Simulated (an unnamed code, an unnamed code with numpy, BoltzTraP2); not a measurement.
# CuI: Seebeck coefficient, 300 K against p-type doping, fitted and tested on a withheld row

System: CuI, 2 Cu and 2 I in the cell, space group P-3m1. Cell as run: a = 4.007, b = 4.007, c = 7.015 Å, angles 90.0, 90.0, 120.0°, 4 atoms. From the study “Carriers in CuI”.

Method: DFT LDA, scalar-relativistic, plane waves, PAW (unnamed code). Settings shared by all rows: cutoff 420 eV. Semilocal functionals usually give gaps that are too small, and light masses that are too light along with them. Spin–orbit coupling is left out, which can shift and split bands of the heavier elements. If the crystal is layered, the relaxed spacing and all that follows from it lack the dispersion forces that bind the layers.

Boltzmann transport in rigid bands with a constant relaxation time, without phonon drag. Mean of the diagonal.

Computed values, one withheld:

```csv
p-type doping (cm⁻³),"Seebeck coefficient, 300 K (μV/K)"
1.000e17,?
1.000e18,639.9
3.000e18,545.3
1.000e19,441.9
3.000e19,348.3
1.000e20,248.3
3.000e20,164.1
1.000e21,93.1
```

Q: What Seebeck coefficient, 300 K should the row at p-type doping = 1.000e17 cm⁻³ hold? Fit a suitable law to the other rows.

**Law.** For a non-degenerate semiconductor the Seebeck coefficient moves by (k/e) ln 10 = 198 μV/K for each decade of carriers, a straight line in log10 n. Only rows with |S| over 200 μV/K (a picked bound, near the onset of degeneracy) and past any maximum of |S| are used. In symbols, S = c0 + c1 log10 n, with Seebeck coefficient, 300 K in μV/K.

**Fit.** Least squares on 5 rows: the means are 18.9908 for log10 n and 444.74 for the value; the sums about the means are Sxx = 2.50063 and Sxy = -490.195. So c1 = Sxy/Sxx = -196.028 and c0 = 444.74 − c1 × 18.9908 = 4167.47.

```csv
p-type doping (cm⁻³),log10 n,computed,fit,computed − fit
1.000e18,18,639.9,638.97,0.93
3.000e18,18.477,545.3,545.46,-0.16
1.000e19,19,441.9,442.94,-1.04
3.000e19,19.477,348.3,349.43,-1.13
1.000e20,20,248.3,246.91,1.39
```

The slope is -196 μV/K a decade, 99 % of the non-degenerate 198.

**Prediction.** At p-type doping = 1.000e17 cm⁻³, log10 n = 17, so the law predicts 834.99 μV/K. The computed value is 838.2 μV/K, 3.21 above the prediction (0.4 % of it). The row lies beyond the fitted rows, so this is an extrapolation. The miss is 3.1 times the rms residual of the fit, 1.02.

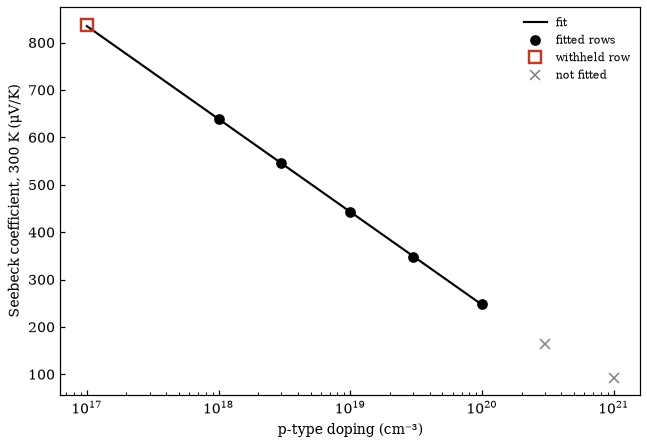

The rows, the fitted law and the withheld row.

Measured cost of this study's runs, whether or not they are used above (unnamed code, LDA, CuI, 4 atoms, cutoff 420 eV), all on 2 threads of Intel Xeon Platinum 8488C (Sapphire Rapids), shared host:

| run | k-mesh | dense mesh | runs | wall time |
| --- | --- | --- | --- | --- |
| SCF | 6×6×4 | – | 1 | 3.8 s |
| cell relaxation | 9×9×4 | – | 3 | 7.2 to 38 s each |
| SCF | 9×9×4 | – | 1 | 3 s |
| SCF, dense-mesh levels and bands, from a saved state | 9×9×4 | 18×18×8 | 1 | 17 s |
| SCF and states at listed k-points, from a saved state | 9×9×4 | – | 3 | 3.6 to 13 s each |

[Launcher and loader lines and one remark on files are left out of these logs.]

[Logs are printed without paths, hosts, clocks, repeated set-up lines and the standing remarks that a program may print on its own settings, such as how far it seeks lower states.]

[Hosts, paths, dates, database ids (printed as entryN), source tags and the programs' standing remarks are cut or masked in the printed files.]
